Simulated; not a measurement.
# GaH7OSi2: single points with varied inputs

Aim: run GaH7OSi2 under a spread of inputs, and see what each costs and gives.

Computed with an electronic-structure code, Gaussian basis. Level: the settings change from run to run.

## (1) The relaxed structure

An earlier PBE0-D4 in a triple-zeta def2 set relaxation fixed the geometry.

SMILES `O[SiH]([SiH3])[GaH2]`, 11 atoms, charge 0, spin multiplicity 1.

Atoms are counted from 1 here; the program's logs count them from 0.

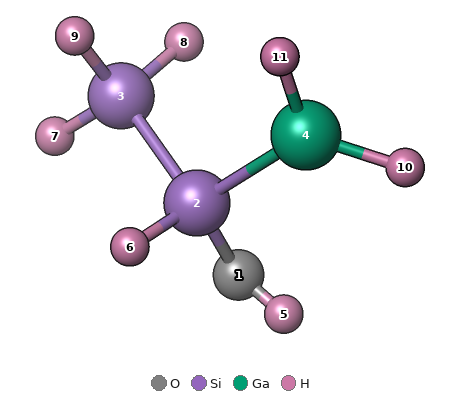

The geometry (oxygen grey, silicon purple, gallium teal, hydrogen pink); atoms are numbered from 1 in the order of the file.

As a file:

```mol
GaH7OSi2
  3D, bonds by distance, orders not assigned

 11 10  0  0  0  0  0  0  0  0999 V2000
   -0.6028    1.7399   -1.0144 O   0  0
   -0.3450    0.6324    0.1997 Si  0  0
    1.9243    0.0635    0.1220 Si  0  0
   -1.7345   -1.3391    0.0555 Ga  0  0
   -1.5112    1.9039   -1.2711 H   0  0
   -0.5917    1.2509    1.5435 H   0  0
    2.8013    1.2638    0.1813 H   0  0
    2.2368   -0.6928   -1.1214 H   0  0
    2.2227   -0.8116    1.2894 H   0  0
   -2.9087   -1.4430   -0.9925 H   0  0
   -1.4912   -2.5678    1.0080 H   0  0
  1  2  8  0
  2  3  8  0
  2  4  8  0
  1  5  8  0
  2  6  8  0
  3  7  8  0
  3  8  8  0
  3  9  8  0
  4 10  8  0
  4 11  8  0
M  END
```

## (2) SPW92/aug-cc-pVTZ

in.yaml reads:

```yaml
crystal:
  periodic: [false, false, false]
  atoms:
    - {symbol: O, position_ang: [-0.602780, 1.739889, -1.014449]}
    - {symbol: Si, position_ang: [-0.345000, 0.632379, 0.199720]}
    - {symbol: Si, position_ang: [1.924259, 0.063504, 0.122046]}
    - {symbol: Ga, position_ang: [-1.734513, -1.339138, 0.055459]}
    - {symbol: H, position_ang: [-1.511177, 1.903898, -1.271065]}
    - {symbol: H, position_ang: [-0.591720, 1.250878, 1.543457]}
    - {symbol: H, position_ang: [2.801296, 1.263841, 0.181289]}
    - {symbol: H, position_ang: [2.236797, -0.692830, -1.121396]}
    - {symbol: H, position_ang: [2.222672, -0.811620, 1.289406]}
    - {symbol: H, position_ang: [-2.908663, -1.442995, -0.992518]}
    - {symbol: H, position_ang: [-1.491170, -2.567816, 1.008032]}
basis:
  gaussian: {orbitals: aug-cc-pVTZ}
hamiltonian: {xc: {name: SPW92}}
```

Run with:

```console
> dft run in.yaml --threads 4 --pin off --events-out ev --progress --plain --max-ram 10444MiB
```

The log of the run:

```text
Functional definition: SPW92
  name "SPW92"
  cite "Dirac, Proc. Camb. Phil. Soc. 26, 376 (1930) doi:10.1017/S0305004100016108"
  cite "Slater, Phys. Rev. 81, 385 (1951) doi:10.1103/PhysRev.81.385"
  cite "Perdew & Wang, Phys. Rev. B 45, 13244 (1992) doi:10.1103/PhysRevB.45.13244"
  exchange = slater_x
  correlation = pw_c
1772 factors; their error is unknown
mean field evaluation 1: about -70126.9231 eV, gradient 7.1e1 eV
mean field evaluation 2: about -70023.9596 eV, gradient 1.9e2 eV
mean field evaluation 4: about -70135.2793 eV, gradient 1.1e1 eV
mean field evaluation 8: about -70135.5928 eV, gradient 1.0e-1 eV
mean field evaluation 16: about -70135.5656 eV, gradient 2.3e-4 eV
mean field -70135.56557647 eV, -2577.4344953414 hartree, gradient 1.9e-5 eV, S^2 0.000000; 0 other end points of the search recorded, 0 dependent functions left out
reference -70135.56565920 eV, -2577.4344983816 hartree; 37, 37 occupied and 329, 329 virtual orbitals, 1772 factors
Total energy: -70135.56565920 eV, -2577.4344983816 hartree
```

It took 3.3 s on 4 threads of Arm Neoverse V2, shared host; peak memory 0.73 GiB.

## (3) RPA/def2-mTZVPP

in.yaml, as its differences from that of step 2:

```diff
@@ -15,3 +15,4 @@
 basis:
-  gaussian: {orbitals: aug-cc-pVTZ}
-hamiltonian: {xc: {name: SPW92}}
+  gaussian: {orbitals: def2-mTZVPP}
+hamiltonian: {xc: {name: PBE}}
+correlation: {method: rpa}
```

The command is unchanged.

The log of the run, shortened:

```text
Functional definition: PBE
  name "PBE"
  cite "Perdew, Burke & Ernzerhof, Phys. Rev. Lett. 77, 3865 (1996) doi:10.1103/PhysRevLett.77.3865"
  parent pbe
[...]
1392 factors; integrals over basis functions are off by at most 1.2e-3 eV
[...]
mean field -70277.21460856 eV, -2582.6400012575 hartree, gradient 1.9e-6 eV, S^2 0.000000; 0 other end points of the search recorded, 0 dependent functions left out
20 core orbitals not correlated: weight in the atoms' cores, before any rotation towards them, 1.000 or more for the frozen orbitals, at most 0.000 for the correlated occupied ones
reference -70206.50217715 eV, -2580.0413673340 hartree; 17, 17 occupied and 112, 112 virtual orbitals, 1392 factors
Total energy: -70235.23602263 eV, -2581.0973166789 hartree
```

Run time: 2.9 s. Hardware: 4 threads of Arm Neoverse V2, shared host; peak memory 0.35 GiB.

## (4) r2SCAN50/def2-mTZVPP

in.yaml, as its differences from that of step 3:

```diff
@@ -16,3 +16,3 @@
   gaussian: {orbitals: def2-mTZVPP}
-hamiltonian: {xc: {name: PBE}}
-correlation: {method: rpa}
+hamiltonian: {xc: {name: r2SCAN50}}
+output: {forces: true}
```

Same command.

The log of the run, shortened:

```text
Functional definition: r2SCAN50
  name "r2SCAN50"
  cite "Bursch, Neugebauer, Ehlert & Grimme, J. Chem. Phys. 156, 134105 (2022) doi:10.1063/5.0086040"
  cite "Furness, Kaplan, Ning, Perdew & Sun, J. Phys. Chem. Lett. 11, 8208 (2020) doi:10.1021/acs.jpclett.0c02405"
  cite "Furness, Kaplan, Ning, Perdew & Sun, J. Phys. Chem. Lett. 11, 9248 (2020) doi:10.1021/acs.jpclett.0c03077"
  parent r2scan
[...]
1392 factors; integrals over basis functions are off by at most 1.2e-3 eV
[...]
mean field -70290.82904029 eV, -2583.1403223956 hartree, gradient 3.7e-5 eV, S^2 0.000000; 0 other end points of the search recorded, 0 dependent functions left out
[...]
reference -70290.82905012 eV, -2583.1403227566 hartree; 37, 37 occupied and 112, 112 virtual orbitals, 1392 factors
Total energy: -70290.82905012 eV, -2583.1403227566 hartree
[...]
Atom 1 at    -0.345000     0.632379     0.199720 Å, force    -0.006339     0.192399     0.031505 eV/Å
Atom 2 at     1.924259     0.063504     0.122046 Å, force     0.153439    -0.045203    -0.005148 eV/Å
Atom 3 at    -1.734513    -1.339138     0.055459 Å, force    -0.084413    -0.091013    -0.043594 eV/Å
Atom 4 at    -1.511177     1.903898    -1.271065 Å, force     0.542932    -0.073130     0.121224 eV/Å
Atom 5 at    -0.591720     1.250878     1.543457 Å, force     0.035659    -0.072326    -0.241178 eV/Å
Atom 6 at     2.801296     1.263841     0.181289 Å, force    -0.137465    -0.188051    -0.008551 eV/Å
Atom 7 at     2.236797    -0.692830    -1.121396 Å, force    -0.041897     0.115501     0.192997 eV/Å
Atom 8 at     2.222672    -0.811620     1.289406 Å, force    -0.036305     0.130549    -0.177391 eV/Å
Atom 9 at    -2.908663    -1.442995    -0.992518 Å, force     0.144571     0.001396     0.145193 eV/Å
Atom 10 at    -1.491170    -2.567816     1.008032 Å, force    -0.032285     0.154481    -0.121599 eV/Å
Dipole moment:    -0.271637    -0.005064     0.022399 e Å
```

Wall time 4.1 s (4 threads of Arm Neoverse V2, shared host); peak memory 0.4 GiB.

Largest force 0.562 eV/Å, dipole 1.31 D.

## (5) rPW86-PBE/def2-SVPD

This run has rVV10 dispersion, relativity set to scalar.

in.yaml, as its differences from that of step 4:

```diff
@@ -15,4 +15,3 @@
 basis:
-  gaussian: {orbitals: def2-mTZVPP}
-hamiltonian: {xc: {name: r2SCAN50}}
-output: {forces: true}
+  gaussian: {orbitals: def2-SVPD}
+hamiltonian: {xc: {name: rPW86-PBE}, dispersion: rvv10, pseudopotentials: {relativity: scalar}}
```

Launched as before.

The log of the run, shortened:

```text
Functional definition: rPW86-PBE+rVV10
  name "rPW86-PBE+rVV10"
  cite "Murray, Lee & Langreth, J. Chem. Theory Comput. 5, 2754 (2009) doi:10.1021/ct900365q"
  cite "Perdew, Burke & Ernzerhof, Phys. Rev. Lett. 77, 3865 (1996) doi:10.1103/PhysRevLett.77.3865"
  cite "Vydrov & Van Voorhis, J. Chem. Phys. 133, 244103 (2010) doi:10.1063/1.3521275"
  cite "Sabatini, Gorni & de Gironcoli, Phys. Rev. B 87, 041108(R) (2013) doi:10.1103/PhysRevB.87.041108"
  parent "pbe"
[...]
1504 factors; their error is unknown
[...]
mean field -70756.70375211 eV, -2600.2609022738 hartree, gradient 2.8e-5 eV, S^2 0.000000; 0 other end points of the search recorded, 0 dependent functions left out
reference -70756.70390431 eV, -2600.2609078669 hartree; 37, 37 occupied and 128, 128 virtual orbitals, 1504 factors
Total energy: -70756.70390431 eV, -2600.2609078669 hartree
Relativity: scalar
```

It took 7.5 s on 4 threads of Arm Neoverse V2, shared host; peak memory 0.32 GiB.

## (6) HSE06/def2-TZVP

This run has multiplicity 3, atoms shaken by 0.08 Å, high accuracy.

in.yaml reads:

```yaml
crystal:
  periodic: [false, false, false]
  atoms:
    - {symbol: O, position_ang: [-0.579373, 1.782004, -1.002221]}
    - {symbol: Si, position_ang: [-0.248880, 0.564311, 0.037243]}
    - {symbol: Si, position_ang: [1.984612, 0.003025, 0.194847]}
    - {symbol: Ga, position_ang: [-1.626634, -1.243444, 0.096872]}
    - {symbol: H, position_ang: [-1.509601, 1.915249, -1.119704]}
    - {symbol: H, position_ang: [-0.724937, 1.352324, 1.654953]}
    - {symbol: H, position_ang: [2.819103, 1.124716, 0.187709]}
    - {symbol: H, position_ang: [2.163037, -0.607187, -1.086234]}
    - {symbol: H, position_ang: [2.072082, -0.870322, 1.384133]}
    - {symbol: H, position_ang: [-2.884741, -1.457960, -0.917763]}
    - {symbol: H, position_ang: [-1.489207, -2.620652, 0.953238]}
basis:
  gaussian: {orbitals: def2-TZVP}
magnetization: {spin_polarized: true, initial_magnetization: 2}
hamiltonian: {xc: {name: HSE06}}
accuracy: high
output: {forces: true}
```

Same command.

The log of the run:

```text
Functional definition: HSE06
  name "HSE06"
  cite "Heyd, Scuseria & Ernzerhof, J. Chem. Phys. 118, 8207 (2003) doi:10.1063/1.1564060"
  cite "Krukau, Vydrov, Izmaylov & Scuseria, J. Chem. Phys. 125, 224106 (2006) doi:10.1063/1.2404663"
  cite "Heyd & Scuseria, J. Chem. Phys. 120, 7274 (2004) doi:10.1063/1.1668634"
  cite "Ernzerhof & Perdew, J. Chem. Phys. 109, 3313 (1998) doi:10.1063/1.476928"
  cite "Perdew, Burke & Ernzerhof, Phys. Rev. Lett. 77, 3865 (1996) doi:10.1103/PhysRevLett.77.3865"
  parent pbe
  parameter a = 0.25
  parameter omega = 0.11/bohr
  # The whole range is PBE's own exchange, as in plane waves. The composition of these papers is wPBEh.
  exchange = pbe_x - a*pbe_x_sr(omega) + a*exact_x_sr(omega)
  correlation = pbe_c
3530 factors; integrals over basis functions are off by at most 1.7e-8 eV
132 factors; integrals over basis functions are off by at most 1.9e-9 eV
mean field evaluation 1: about -70270.4349 eV, gradient 3.9e1 eV
mean field evaluation 2: about -70244.9236 eV, gradient 8.4e1 eV
mean field evaluation 4: about -70275.3113 eV, gradient 4.8e0 eV
mean field evaluation 8: about -70275.5727 eV, gradient 8.6e-1 eV
mean field evaluation 16: about -70275.5794 eV, gradient 9.0e-3 eV
mean field evaluation 32: about -70275.5794 eV, gradient 5.2e-6 eV
mean field evaluation 64: about -70274.6299 eV, gradient 4.8e-1 eV
mean field -70275.57937024 eV, -2582.5799073578 hartree, gradient 8.9e-8 eV, S^2 2.013498; 6 other end points of the search recorded, 0 dependent functions left out
the calculation of the forces begins
reference -70275.57937520 eV, -2582.5799075399 hartree; 38, 36 occupied and 157, 159 virtual orbitals, 3530 factors
Total energy: -70275.57937520 eV, -2582.5799075399 hartree
Atom 0 at    -0.579373     1.782004    -1.002221 Å, force     0.717599    -0.450807    -0.203565 eV/Å
Atom 1 at    -0.248880     0.564311     0.037243 Å, force     0.085074     2.135356     2.102195 eV/Å
Atom 2 at     1.984612     0.003025     0.194847 Å, force    -1.232832    -0.919595     0.141647 eV/Å
Atom 3 at    -1.626634    -1.243444     0.096872 Å, force    -1.982505    -2.619947     0.262397 eV/Å
Atom 4 at    -1.509601     1.915249    -1.119704 Å, force    -0.830031     0.406512    -0.139756 eV/Å
Atom 5 at    -0.724937     1.352324     1.654953 Å, force     0.313691    -0.783289    -1.503667 eV/Å
Atom 6 at     2.819103     1.124716     0.187709 Å, force     1.155112     1.595893     0.360336 eV/Å
Atom 7 at     2.163037    -0.607187    -1.086234 Å, force     0.423101    -0.851615    -0.822051 eV/Å
Atom 8 at     2.072082    -0.870322     1.384133 Å, force     0.183261    -0.105168    -0.012400 eV/Å
Atom 9 at    -2.884741    -1.457960    -0.917763 Å, force     0.591315     0.755610    -0.057281 eV/Å
Atom 10 at    -1.489207    -2.620652     0.953238 Å, force     0.576214     0.837049    -0.127855 eV/Å
Dipole moment:     0.299266     0.415050    -0.027435 e Å
```

Wall time 36 s (4 threads of Arm Neoverse V2, shared host); peak memory 1.5 GiB.

Largest force 3.296 eV/Å, dipole 2.46 D, ⟨S²⟩ 2.013.

(Continued in part 2 of 2.)
